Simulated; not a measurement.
# Relaxation around P on the N site in Be₃N₂

P on the N site in Be₃N₂, a crystal with space group P6₃/mmc: charge state −1, in a supercell of 120 atoms whose total spin moment was set to 1 μB. The atoms were relaxed with PBEsol.

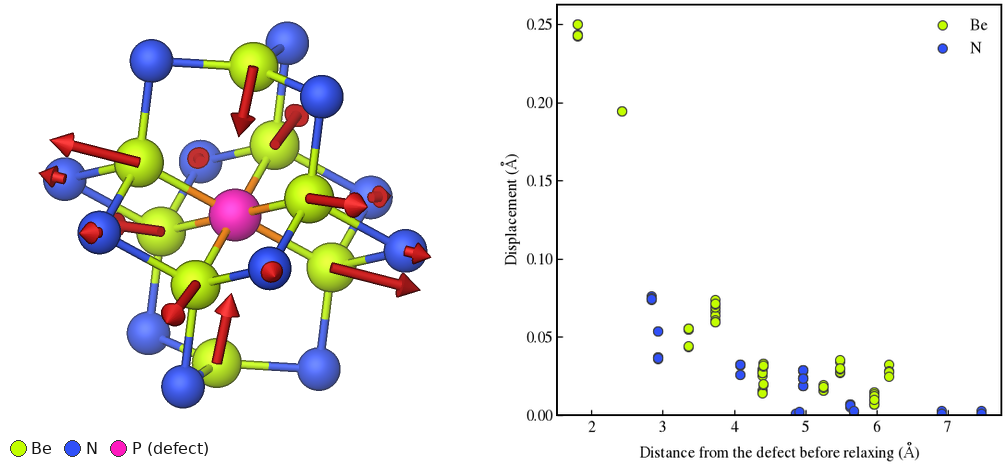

Left: the surroundings of the defect before relaxing, with arrows 6 times as long as the displacements. Right: how far each other atom moves.

The nearest neighbours of the P atom are six Be. Their distance from it grows from 1.81 to 2.04 Å on average. The largest displacement of another atom is 0.25 Å; beyond 4.9 Å, half the shortest distance between a defect and its periodic image, no atom moves by more than 0.04 Å.

Run time: 3.2 min on 4 threads of Arm Neoverse V1, shared host (relaxation of atoms, PBEsol, spin-polarised, Be72PN47, 120 atoms, charge -1, k-mesh 1×1×1, cutoff 420 eV).
